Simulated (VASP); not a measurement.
# Density of states of ZrO₂ by r²SCAN and r²SCAN with spin–orbit coupling

ZrO₂, cubic, space group Fm3̄m (No. 225), with a = 5.070 Å. The same cell was run in VASP with r²SCAN and r²SCAN with spin–orbit coupling. Each set counts from its own valence-band top. Curves are smoothed (Gaussian, σ = 0.1 eV). Projections count the spheres around the atoms, so they don't add up to the total.

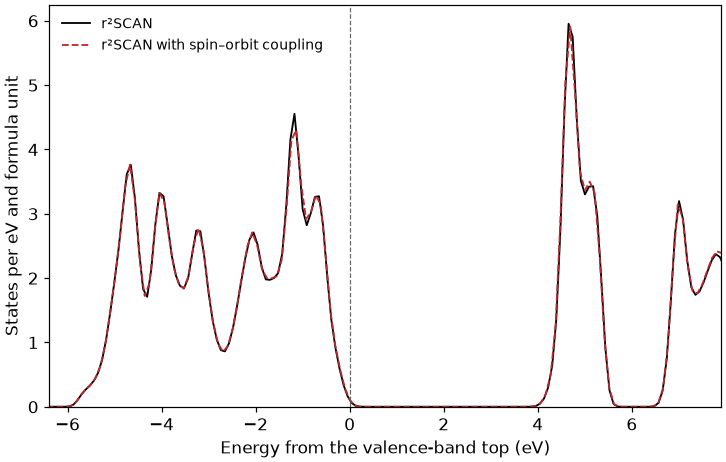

Means are taken over the group of filled bands that holds most of a shell.

| level | gap (eV) | mean energy of filled O p (eV) |
| --- | --- | --- |
| r²SCAN | 4.00 | −2.51 |
| r²SCAN with spin–orbit coupling | 4.00 | −2.51 |

The gaps agree to within 0.03 eV. The mean energies in the table differ by less than 0.1 eV. A mean energy doesn't show how spin–orbit coupling splits a shell; the curves do.

Pure ZrO₂ takes this form only at high temperature.

Values given without a source come from calculations.

Wall times of the underlying runs (VASP, SCF and DOS, ZrO2, 3 atoms, k-mesh 7×7×7, cutoff 520 eV), all on 4 MPI ranks of AMD EPYC 7R43 (Zen 3), shared host:

| level | wall time |
| --- | --- |
| r2SCAN | 32 s |
| r2SCAN, spin-orbit | 2.3 min |
